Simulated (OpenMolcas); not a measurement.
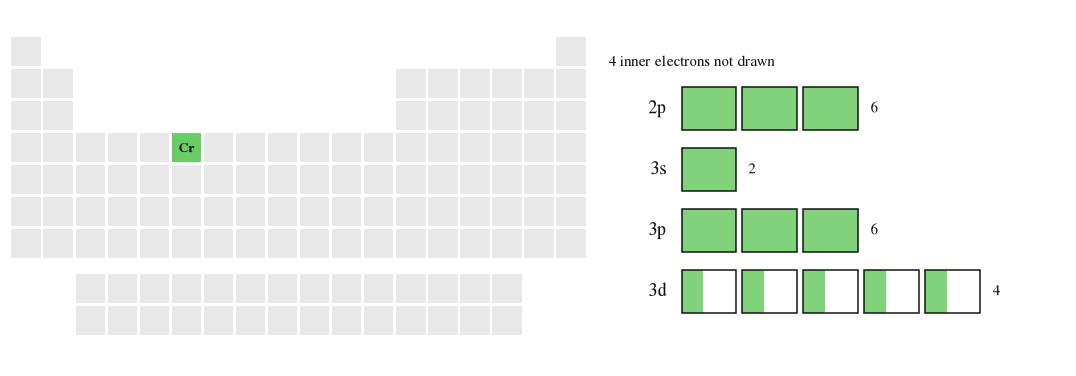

Figure 1. Left, the place of chromium in the periodic table; right, the outer shells of the leading configuration of the lowest level: a box for each of the 2l + 1 orbitals, shaded by the share of the shell that is filled, with the electron count at the right.

**Run report: Cr²⁺, multiconfigurational calculation (part 1 of 2)**

- system: Cr²⁺, among 6 point charges of −2 e at 1.99 Å, tetragonal octahedron (D4h), axial distortion 1.01, whose field is part of the energies.
- method: state-averaged CASSCF, active space 4 electrons in the shell 3d, basis ANO-RCC-VDZP, DKH2 scalar Hamiltonian, spin-orbit coupling by RASSI with atomic mean-field integrals (OpenMolcas)

**Results in brief**

```
                                 quantity                      value
                                  outcome                  converged
      energy of the lowest spin-free term        −1055.25684 hartree
    energy of the lowest spin-orbit level        −1055.25694 hartree
largest spread among components of a term                   0.0 cm⁻¹
                                 hardware  1 CPU thread, shared host
                                wall time                       27 s
```

**Notes**

Without dynamic correlation the splittings between terms come out too large, often by 20 to 50 %. Caveats: point charges lack covalency, field too small at true ligand charges; small active space favours high spin, ground spin may be wrong.

**The input**
```
&GATEWAY
Coord
1

Cr 0.0 0.0 0.0
Basis=ANO-RCC-VDZP
Group=XYZ
NoMove
AngMom=0.0 0.0 0.0
AMFI
XField
3 Angstrom 0
1.990000 0.000000 0.000000 -2.000000
0.000000 1.990000 0.000000 -2.000000
0.000000 0.000000 2.009900 -2.000000
&SEWARD
&RASSCF
FileOrb=start.orb
Symmetry=1
Spin=5
nActEl=4 0 0
Inactive=3 6
Ras2=5 0
CIRoot=5 5 1
SDav=5
CIMx=300
Iter=120 100
PrWF=0.3
OrbListing=Nothing
MaxOrb=0
>>> COPY $Project.JobIph JOB001
&RASSCF
FileOrb=start.orb
Symmetry=1
Spin=3
nActEl=4 0 0
Inactive=3 6
Ras2=5 0
CIRoot=45 45 1
SDav=45
CIMx=300
Iter=120 100
PrWF=0.3
OrbListing=Nothing
MaxOrb=0
>>> COPY $Project.JobIph JOB002
&RASSCF
FileOrb=start.orb
Symmetry=1
Spin=1
nActEl=4 0 0
Inactive=3 6
Ras2=5 0
CIRoot=50 50 1
SDav=50
CIMx=300
Iter=120 100
PrWF=0.3
OrbListing=Nothing
MaxOrb=0
>>> COPY $Project.JobIph JOB003
&RASSI
NrOfJobIphs=3 5 45 50
1 2 3 4 5
1 2 3 4 5 6 7 8 9 10 11 12 13 14 15 16 17 18 19 20 21 22 23 24 25 26 27
28 29 30 31 32 33 34 35 36 37 38 39 40 41 42 43 44 45
1 2 3 4 5 6 7 8 9 10 11 12 13 14 15 16 17 18 19 20 21 22 23 24 25 26 27
28 29 30 31 32 33 34 35 36 37 38 39 40 41 42 43 44 45 46 47 48 49 50
IphNames
JOB001
JOB002
JOB003
EJob
SpinOrbit
DIPRint=1.0
SOCoupling=1000.0
Subsets=2
Property=9
'ANGMOM' 1 'ANGMOM' 2 'ANGMOM' 3 'MLTPL  1' 1 'MLTPL  1' 2 'MLTPL  1' 3
'AMFI' 1 'AMFI' 2 'AMFI' 3
SOProperty=3
'ANGMOM' 1 'ANGMOM' 2 'ANGMOM' 3
```

The file start.orb holds starting orbitals from an earlier step. A driver script formed the levels outside the program, from RASSI's spin-orbit matrix and the active-space energies, averaged over the components of each term or state.

**The program's output (extracts)**
```
--- SEWARD ---
Basis set label: CR.ANO-RCC...5S4P2D1F.

      Electronic valence basis set:
      ------------------
      Associated Effective Charge  24.000000 au
      Associated Actual Charge     24.000000 au
      Nuclear Model: Point charge

      Shell  nPrim  nBasis  Cartesian Spherical Contaminant
         s      21       5        X
         p      15       4        X
         d      10       2                 X
         f       6       1                 X
                  Relativistic Douglas-Kroll-Hess integrals:
                    - DKH order of Hamiltonian: 2
                    - DKH order of Properties : 0
                  Atomic mean-field integrals
--- RASSCF ---
Wave function specifications:
      -----------------------------

      Number of closed shell electrons          18
      Number of electrons in active shells       4
      Max number of holes in RAS1 space          0
      Max nr of electrons in RAS3 space          0
      Number of inactive orbitals                9
      Number of active orbitals                  5
      Number of secondary orbitals              20
      Spin quantum number                      2.0
      State symmetry                             1
Orbital specifications:
      -----------------------

      Symmetry species                           1   2
                                                ag  au
      Frozen orbitals                            0   0
      Inactive orbitals                          3   6
      Active orbitals                            5   0
      RAS1 orbitals                              0   0
      RAS2 orbitals                              5   0
      RAS3 orbitals                              0   0
      Secondary orbitals                         7  13
      Deleted orbitals                           0   0
      Number of basis functions                 15  19
      Number of CSFs                             5
      Number of root(s) required                 5
      Iter CI   SX   CI       RASSCF       Energy    max ROT     max BLB   max BLB  Level Ln srch  Step   QN
          iter iter root      energy       change     param      element    value   shift minimum  type update
 Nr of preliminary CI iterations:   1
      Total energies have been shifted. Add                -1000.00 au
        1   1    7    0   -55.16933935    0.00E+00   1.21E-01*   5  11 2 -1.68E-01*  0.44   0.00    SX    NO
        2   1    8    0   -55.22646846   -5.71E-02*  2.91E-02    6  12 2  1.23E-01*  0.61   0.00    SX    NO
        3   1    7    0   -55.23407496   -7.61E-03*  1.60E-02    5  11 2 -2.30E-02*  0.55   0.00    SX    NO
        4   1    7    0   -55.23495837   -8.83E-04*  4.15E-03    6  12 2  1.34E-02*  0.57   0.00    SX    NO
        5   1    7    0   -55.23507951   -1.21E-04*  1.90E-03    5  11 2 -3.11E-03*  0.56   0.85    QN   YES
        6   1    6    0   -55.23509777   -1.83E-05* -1.21E-03    8  15 1  8.70E-04*  0.56   1.35    QN   YES
        7   1    5    0   -55.23510019   -2.42E-06*  7.00E-04    6   9 1 -2.06E-04*  0.57   1.13    QN   YES
        8   1    5    0   -55.23510044   -2.45E-07*  7.66E-04    6   9 1 -1.40E-04*  0.57   2.10    LS   YES
        9   1    5    0   -55.23510053   -9.23E-08*  3.57E-04    6  13 1 -1.55E-04*  0.57   1.00    QN   YES
       10   1    5    0   -55.23510063   -9.97E-08*  2.95E-04    6  13 1 -5.67E-05   0.57   1.83    LS   YES
       11   1    5    0   -55.23510065   -2.56E-08* -5.14E-05    5  12 1  3.13E-05   0.57   1.00    QN   YES
       12   1    4    0   -55.23510066   -5.02E-09  -2.83E-05    3  10 1  1.71E-05   0.57   1.55    QN   YES
      Convergence after 12 iterations
       13   1    4    0   -55.23510066   -8.00E-10  -2.83E-05    6   9 2 -1.93E-06   0.57   1.55    QN   YES
      Natural orbitals and occupation numbers for root  1
      sym 1:   1.000000   1.000000   0.000000   1.000000   1.000000
      Natural orbitals and occupation numbers for root  2
      sym 1:   1.000000   1.000000   0.000000   1.000000   1.000000
      Natural orbitals and occupation numbers for root  3
      sym 1:   0.000000   1.000000   1.000000   1.000000   1.000000
::    RASSCF root number  1 Total energy:  -1055.25684390
::    RASSCF root number  2 Total energy:  -1055.25450615
::    RASSCF root number  3 Total energy:  -1055.22227122
::    RASSCF root number  4 Total energy:  -1055.22094102
::    RASSCF root number  5 Total energy:  -1055.22094102
--- RASSCF ---
Wave function specifications:
      -----------------------------

      Number of closed shell electrons          18
      Number of electrons in active shells       4
      Max number of holes in RAS1 space          0
      Max nr of electrons in RAS3 space          0
      Number of inactive orbitals                9
      Number of active orbitals                  5
      Number of secondary orbitals              20
      Spin quantum number                      1.0
      State symmetry                             1
Orbital specifications:
      -----------------------

      Symmetry species                           1   2
                                                ag  au
      Frozen orbitals                            0   0
      Inactive orbitals                          3   6
      Active orbitals                            5   0
      RAS1 orbitals                              0   0
      RAS2 orbitals                              5   0
      RAS3 orbitals                              0   0
      Secondary orbitals                         7  13
      Deleted orbitals                           0   0
      Number of basis functions                 15  19
      Number of CSFs                            45
      Number of root(s) required                45
      Iter CI   SX   CI       RASSCF       Energy    max ROT     max BLB   max BLB  Level Ln srch  Step   QN
          iter iter root      energy       change     param      element    value   shift minimum  type update
 Nr of preliminary CI iterations:   1
      Total energies have been shifted. Add                -1000.00 au
        1   1    5    0   -55.10020670    0.00E+00  -1.32E-02    7  14 1 -1.62E-02*  0.55   0.00    SX    NO
        2   1    7    0   -55.10142020   -1.21E-03* -1.72E-03    4  12 2 -1.74E-02*  0.53   0.00    SX    NO
        3   1    6    0   -55.10156772   -1.48E-04*  1.70E-03    7  14 1 -2.07E-03*  0.54   0.00    SX    NO
        4   1    6    0   -55.10158703   -1.93E-05* -6.79E-04    4  12 2 -2.14E-03*  0.53   0.00    SX    NO
        5   1    6    0   -55.10159005   -3.02E-06* -7.74E-04    7  14 1 -2.73E-04*  0.53   1.03    QN   YES
        6   1    6    0   -55.10159101   -9.58E-07* -7.31E-04    4  12 2  2.18E-04*  0.53   1.95    LS   YES
        7   1    5    0   -55.10159130   -2.97E-07* -7.29E-04    3  10 1  2.82E-04*  0.53   1.00    QN   YES
        8   1    5    0   -55.10159179   -4.90E-07* -1.09E-03    3  10 1  1.99E-04*  0.53   2.50    LS   YES
        9   1    5    0   -55.10159229   -4.95E-07* -1.35E-03    4   9 2 -1.11E-04*  0.53   2.24    LS   YES
       10   1    5    0   -55.10159251   -2.19E-07* -4.44E-05    5  11 2 -1.27E-04*  0.53   1.00    QN   YES
       11   1    4    0   -55.10159252   -8.86E-09  -7.29E-06    4   9 2 -1.48E-05   0.53   1.20    QN   YES
      Convergence after 11 iterations
       12   1    4    0   -55.10159252   -6.05E-10  -7.29E-06    4  12 2  3.26E-06   0.53   1.20    QN   YES
      Natural orbitals and occupation numbers for root  1
      sym 1:   1.017411   1.892449   0.079712   0.977857   0.032571
      Natural orbitals and occupation numbers for root  2
      sym 1:   1.892449   1.017411   0.079712   0.977857   0.032571
      Natural orbitals and occupation numbers for root  3
      sym 1:   0.999990   1.858975   0.029728   0.999990   0.111317
::    RASSCF root number  1 Total energy:  -1055.19297021
::    RASSCF root number  2 Total energy:  -1055.19297021
::    RASSCF root number  3 Total energy:  -1055.19199099
::    RASSCF root number  4 Total energy:  -1055.16680210
::    RASSCF root number  5 Total energy:  -1055.16572117
::    RASSCF root number  6 Total energy:  -1055.16484532
::    RASSCF root number  7 Total energy:  -1055.16414465
::    RASSCF root number  8 Total energy:  -1055.16414465
::    RASSCF root number  9 Total energy:  -1055.16146270
::    RASSCF root number 10 Total energy:  -1055.16146270
::    RASSCF root number 11 Total energy:  -1055.16074767
::    RASSCF root number 12 Total energy:  -1055.15290862
::    RASSCF root number 13 Total energy:  -1055.14909362
::    RASSCF root number 14 Total energy:  -1055.13406257
::    RASSCF root number 15 Total energy:  -1055.13395384
::    RASSCF root number 16 Total energy:  -1055.13321965
::    RASSCF root number 17 Total energy:  -1055.13321965
::    RASSCF root number 18 Total energy:  -1055.13316924
::    RASSCF root number 19 Total energy:  -1055.12796235
::    RASSCF root number 20 Total energy:  -1055.12673031
::    RASSCF root number 21 Total energy:  -1055.12673031
::    RASSCF root number 22 Total energy:  -1055.12005447
::    RASSCF root number 23 Total energy:  -1055.12005447
::    RASSCF root number 24 Total energy:  -1055.11847635
::    RASSCF root number 25 Total energy:  -1055.09974850
::    RASSCF root number 26 Total energy:  -1055.09930110
::    RASSCF root number 27 Total energy:  -1055.09930110
::    RASSCF root number 28 Total energy:  -1055.09920067
::    RASSCF root number 29 Total energy:  -1055.09864787
::    RASSCF root number 30 Total energy:  -1055.09375257
--- RASSCF ---
Wave function specifications:
      -----------------------------

      Number of closed shell electrons          18
      Number of electrons in active shells       4
      Max number of holes in RAS1 space          0
      Max nr of electrons in RAS3 space          0
      Number of inactive orbitals                9
      Number of active orbitals                  5
      Number of secondary orbitals              20
      Spin quantum number                      0.0
      State symmetry                             1
Orbital specifications:
      -----------------------

      Symmetry species                           1   2
                                                ag  au
      Frozen orbitals                            0   0
      Inactive orbitals                          3   6
      Active orbitals                            5   0
      RAS1 orbitals                              0   0
      RAS2 orbitals                              5   0
      RAS3 orbitals                              0   0
      Secondary orbitals                         7  13
      Deleted orbitals                           0   0
      Number of basis functions                 15  19
      Number of CSFs                            50
      Number of root(s) required                50
      Iter CI   SX   CI       RASSCF       Energy    max ROT     max BLB   max BLB  Level Ln srch  Step   QN
          iter iter root      energy       change     param      element    value   shift minimum  type update
 Nr of preliminary CI iterations:   1
      Total energies have been shifted. Add                -1000.00 au
        1   1    5    0   -55.03552395    0.00E+00  -5.63E-03    6  15 1  7.63E-03*  0.53   0.00    SX    NO
        2   1    7    0   -55.03581656   -2.93E-04*  8.66E-04    4  12 2 -8.74E-03*  0.52   0.00    SX    NO
        3   1    6    0   -55.03585336   -3.68E-05* -8.12E-04    6  15 1  9.56E-04*  0.52   0.00    SX    NO
        4   1    6    0   -55.03585896   -5.60E-06* -7.10E-04    4  12 2 -1.12E-03*  0.52   0.00    SX    NO
        5   1    6    0   -55.03586044   -1.48E-06* -1.34E-03    8   9 1 -2.50E-04*  0.52   1.33    QN   YES
        6   1    6    0   -55.03586184   -1.39E-06* -1.99E-03    4  12 2  5.34E-04*  0.52   2.50    LS   YES
        7   1    6    0   -55.03586287   -1.03E-06* -2.11E-03    4  12 2  1.13E-03*  0.52   1.32    QN   YES
        8   1    6    0   -55.03586442   -1.55E-06* -3.14E-03    4  12 2  8.03E-04*  0.52   2.50    LS   YES
        9   1    6    0   -55.03586546   -1.04E-06* -5.57E-04    3  10 1  3.70E-04*  0.52   1.18    QN   YES
       10   1    5    0   -55.03586591   -4.45E-07* -5.61E-05    4   9 2 -6.71E-05   0.52   1.28    QN   YES
       11   1    4    0   -55.03586593   -2.60E-08* -2.75E-06    4  12 2 -7.61E-06   0.52   1.01    QN   YES
       12   1    3    0   -55.03586593   -6.09E-11   8.00E-07    4  12 2 -1.05E-06   0.52   1.27    QN   YES
      Convergence after 12 iterations
       13   1    3    0   -55.03586593   -4.55E-12   8.00E-07    4  12 2  3.41E-07   0.52   1.27    QN   YES
      Natural orbitals and occupation numbers for root  1
      sym 1:   1.808495   0.078025   0.996679   0.995352   0.121449
      Natural orbitals and occupation numbers for root  2
      sym 1:   0.121449   1.808495   0.995352   0.996679   0.078025
      Natural orbitals and occupation numbers for root  3
      sym 1:   0.075732   1.801405   0.995911   0.995911   0.131040
::    RASSCF root number  1 Total energy:  -1055.14947812
::    RASSCF root number  2 Total energy:  -1055.14947812
::    RASSCF root number  3 Total energy:  -1055.14843921
::    RASSCF root number  4 Total energy:  -1055.14570658
::    RASSCF root number  5 Total energy:  -1055.14468626
::    RASSCF root number  6 Total energy:  -1055.12756591
::    RASSCF root number  7 Total energy:  -1055.12281844
::    RASSCF root number  8 Total energy:  -1055.12250520
::    RASSCF root number  9 Total energy:  -1055.12250520
::    RASSCF root number 10 Total energy:  -1055.12143760
::    RASSCF root number 11 Total energy:  -1055.11607823
::    RASSCF root number 12 Total energy:  -1055.11561175
::    RASSCF root number 13 Total energy:  -1055.11561175
::    RASSCF root number 14 Total energy:  -1055.09701329
::    RASSCF root number 15 Total energy:  -1055.09622393
::    RASSCF root number 16 Total energy:  -1055.08872825
::    RASSCF root number 17 Total energy:  -1055.08818614
::    RASSCF root number 18 Total energy:  -1055.08818614
::    RASSCF root number 19 Total energy:  -1055.07922542
::    RASSCF root number 20 Total energy:  -1055.07710141
::    RASSCF root number 21 Total energy:  -1055.07622842
::    RASSCF root number 22 Total energy:  -1055.05874104
::    RASSCF root number 23 Total energy:  -1055.05791033
::    RASSCF root number 24 Total energy:  -1055.05791032
::    RASSCF root number 25 Total energy:  -1055.05179582
::    RASSCF root number 26 Total energy:  -1055.05156146
::    RASSCF root number 27 Total energy:  -1055.05156146
::    RASSCF root number 28 Total energy:  -1055.03787499
::    RASSCF root number 29 Total energy:  -1055.03685411
::    RASSCF root number 30 Total energy:  -1055.03685411
```

(Continued in part 2.)
